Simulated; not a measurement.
# Single-point calculation of CaMg

System: CaMg (2 atoms in the cell).
Method: DFT r2SCAN, scalar-relativistic, plane waves, PAW, no spin polarisation.

The structure derives from a Materials Project entry. Figures and captions count atoms from 1; the log counts them from 0 in places.

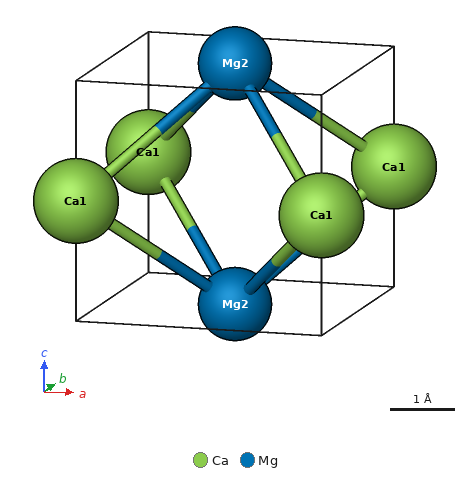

**Figure 1.** The structure (ball-and-stick view of the cell of the calculation, seen slightly off an axis; atoms are numbered from 1 in the order of the input).

**The input**
```yaml
crystal:
  lattice:
    - [4.02737238, 0.0, 0.0]
    - [0.0, 4.02737238, 0.0]
    - [0.0, 0.0, 3.86162435]
  atoms:
    - { symbol: Ca, position: [0.0, 0.0, 0.5] }
    - { symbol: Mg, position: [0.5, 0.5, 0.0] }
basis:
  ecutwfc: 500
  fft_grid_basis: typed
kpoints:
  mp_grid: { grid: [8, 8, 10] }
hamiltonian:
  xc: r2scan
scf:
  occupations: { method: gaussian, width: 0.05 }
output:
  forces: true
  stress: true
  eigenvalues: true
  bader: true
  write_density: true
  volumetric_format: npy
```

Command:
```bash
dft run input.yaml --threads 1 --pin off --max-ram 2560MiB --backend cpu --events-out ev --progress --plain --runs-dir out
```

**Output**
```
Engine: dft, x86_64-unknown-linux-gnu
Pseudopotentials: kind: paw
Pseudopotential: Ca, paw, valence charge 10, recommended cutoff 500 eV (meta_gga), Ca.paw
Pseudopotential: Mg, paw, valence charge 10, recommended cutoff 500 eV (meta_gga), Mg.paw
Functional definition: r2SCAN
  parameter k0 = 0.174
  parameter k1 = 0.065
  parameter a1 = 4.9479
  exchange = r2scan_x(k0 = k0, k1 = k1, a1 = a1)
  correlation = r2scan_c
Crystal: 2 atoms, lattice volume = 62.634 Å³
Basis set: ecut = 500 eV, 1583 PW (Γ), exchange–correlation on 120×120×120 points (64 copies of the dense FFT grid, shifted against one another)
Bands: 14, of which v1, the nominal top of the filled ones, is band 10 counted from 1 (9 counted from 0)
Symmetry: 16 space group operations
Space group: P4/mmm (ITA 123), of the structure as read, at distance tolerance 4.0e-5 Å
k-points: 90 of 640
Non-local potential: Ca, projectors of the file, l = 0: 3, l = 1: 2, l = 2: 2
Non-local potential: Mg, projectors of the file, l = 0: 3, l = 1: 2, l = 2: 1
PAW form: soft (Blöchl's): semilocal exchange-correlation on the pseudo side does not see the compensation charge
PAW frozen core: Ca, regenerated for the run's functional (the file was generated under x = pbe(κ = 0.804, μ = 0.2195149727645171), c = pbe(β = 0.06672455060314922))
PAW frozen core: Mg, regenerated for the run's functional (the file was generated under x = pbe(κ = 0.804, μ = 0.2195149727645171), c = pbe(β = 0.06672455060314922))
PAW one-centre angular grid: Ca, 302 points (default); XC on 160 Gauss nodes
PAW one-centre angular grid: Mg, 302 points (default); XC on 224 Gauss nodes
Initial density: superposition of atomic densities (neutral atoms: chi_scale 0, normalization atom), corrected by the library's trained network
Initial wavefunctions: pseudopotential atomic-orbital guess
Functional: x = r2scan, c = r2scan; τ floored in thin density (d = 2e-4 eV/Å³)
SCF iter   1: F=—  HF=-3748.199030 eV  |F-HF|=—  |Δ(HF+E_count)|=         —  Δρ=5.96e-3  dr2=1.46e-2  dr2_τ=1.82e-3  ethr=1.77e-3  ⟨swp⟩=6.4  Hψ=8073  notcnv=0
preconditioner: auto → Kerker (q_TF=auto, 2.256 Å⁻¹)  [metal: Δε(μ)=0.015 eV  Ē_g=4.307 eV  σ=0.050 eV  W_gap=0.17  n_scr=18 (ndim 8)  ℏωp=9.4 eV  f_vac=0.000  D(μ)=2.67/eV (n_scr^D=26)]
SCF iter   2: F=—  HF=-3748.227926 eV  |F-HF|=—  |Δ(HF+E_count)|=   2.89e-2  Δρ=2.68e-3  dr2=4.63e-3  dr2_τ=9.82e-5  ethr=7.28e-5  ⟨swp⟩=2.0  Hψ=3230  notcnv=0  defer=11
SCF iter   3: F=—  HF=-3748.227549 eV  |F-HF|=—  |Δ(HF+E_count)|=   3.77e-4  Δρ=8.55e-4  dr2=7.86e-4  dr2_τ=1.67e-5  ethr=2.31e-5  ⟨swp⟩=3.0  Hψ=2489  notcnv=0  defer=11
SCF iter   4: F=—  HF=-3748.227576 eV  |F-HF|=—  |Δ(HF+E_count)|=   2.71e-5  Δρ=2.15e-4  dr2=2.03e-5  dr2_τ=1.02e-6  ethr=3.93e-6  ⟨swp⟩=2.0  Hψ=1659  notcnv=0  defer=11
SCF iter   5: F=—  HF=-3748.227578 eV  |F-HF|=—  |Δ(HF+E_count)|=   2.15e-6  Δρ=2.60e-5  dr2=4.28e-7  dr2_τ=5.78e-8  ethr=1.02e-7  ⟨swp⟩=2.4  Hψ=2199  notcnv=0  defer=11
SCF iter   6: F=-3748.227579 eV  HF=-3748.227579 eV  |F-HF|=7.95e-9  |Δ(HF+E_count)|=   2.55e-7  Δρ=5.32e-6  dr2=1.99e-8  dr2_τ=4.89e-10  ethr=5.00e-10  ⟨swp⟩=6.2  Hψ=5792  notcnv=0
SCF 1 converged in 6 iterations: F = -3748.227579 eV  dr2 = 1.99e-8
  greatest PAW one-centre occupation: 1.000 electrons in one spin orbital (limit 2), on the Mg atom at site 1 (counted from 0), in its partial waves of l = 0
SCF converged after 6 iterations
Free energy (F): -3748.227579 eV
Harris-Foulkes:  -3748.227579 eV  (|F-HF|=7.95e-9)
Internal energy: -3748.224409 eV  (E = F + TS)
E sigma→0 (E₀):  -3748.225994 eV
Entropy (-TS):   -0.003170 eV (-1.585 meV/atom)
Fermi energy:    5.261098 eV
--- Per-component energies (eV) ---
  E_band       = -550.241876
  E_kinetic    = 350.039508
  E_local      = -2493.473308  (includes V_loc(G=0)·N_el)
  E_nonlocal   = 159.260730
  E_hartree    = 877.221356
  E_xc         = -161.395040
  E_vxc        = -229.703890  (∫ρ·V_xc dr)
  E_paw        = -1160.139223  (= ΣΔE_a)
  E_vpaw       = -104.856679  (= ΣTr[D̂ρ^β])
  E_aug_tail   = -0.000005  (compensation charges beyond the density's cutoff)
  E_vtau       = 14.048496  (kinetic-family band-sum trace: ∫τ·v_τ [+ j·A + Jᵃ·Aᵃ] dr)
  E_ewald      = -1319.491552
  E_core_change = -0.246873  (= ΣΔE_core)
  E_smearing   = -0.003170  (= −TS)
  E_closure    = -0.000000  (closes the sum)
  Σ components = -3748.227579   (vs F -3748.227579, Δ=0.00e0)
--- Forces (eV/Å), atoms counted from 1 ---
  atom   1  Ca     0.00000000    -0.00000000     0.00000000
  atom   2  Mg     0.00000000    -0.00000000     0.00000000
  max |Σ_I F_I| component: 3.16e-29 eV/Å
--- Stress (GPa, compression-positive) ---
       -0.217809       0.000000       0.000000
        0.000000      -0.217809       0.000000
        0.000000       0.000000       0.411602
  P = ⅓ Tr σ = -0.0080 GPa (-0.080 kbar)
--- Band table (eV; the first three rows and the last of 90) ---
  k-point 0: bands = ["-73.5344", "-38.6313", "-38.6313", "-38.6309", "-38.0024", "-18.0949", "-18.0949", "-18.0884", "-0.1653", "6.4243", "6.5355", "9.2709", "9.2709", "9.4145"]
  k-point 1: bands = ["-73.5344", "-38.6313", "-38.6313", "-38.6311", "-38.0018", "-18.0974", "-18.0941", "-18.0941", "-0.0489", "6.3732", "6.4947", "8.8521", "8.8521", "9.4358"]
  k-point 2: bands = ["-73.5344", "-38.6316", "-38.6313", "-38.6313", "-38.0003", "-18.1208", "-18.0919", "-18.0919", "0.2953", "5.7695", "6.6952", "8.3915", "8.3915", "9.4927"]
  k-point 89: bands = ["-73.5343", "-38.6325", "-38.6321", "-38.6321", "-37.9900", "-18.1654", "-18.1383", "-18.1383", "4.9847", "4.9847", "5.0107", "7.0113", "8.0930", "8.0930"]
--- Bader charges: 2 sites ---
  site symbol  charge [e]  shift [e]
     0     Ca      1.1984     0.0000
     1     Mg     -1.1984     0.0000
  estimated error of the sums over rays = 1.3e-4 e
```

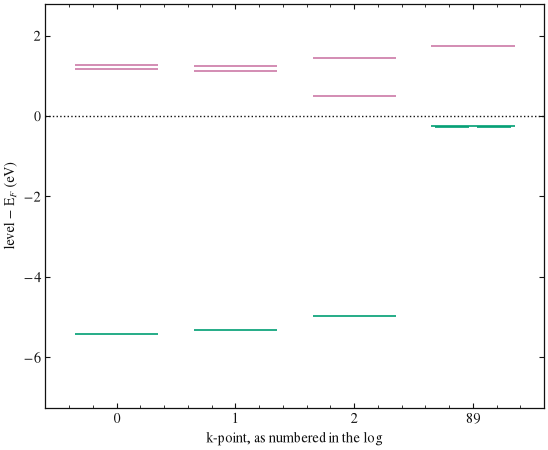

**Figure 2.** Kohn–Sham levels near the Fermi level (dotted) at the few k-points that the log prints; levels within 0.02 eV of each other stand side by side. The system is metallic on the full mesh.

**Results in brief**

- outcome: converged
- space group (tolerance 0.01 Å): P4/mmm (123)
- electrons treated: 20
- free energy: −3748.2276 eV
- Fermi energy: 5.261 eV
- gap on the k-point mesh: none (metallic)
- pressure: −0.01 GPa
- largest force (length of the vector): under 0.001 eV/Å
- hardware: 1 thread of Intel Xeon (Granite Rapids), 192 GiB of memory available, shared host
- wall time: 8 s
- peak memory: 0.54 GiB
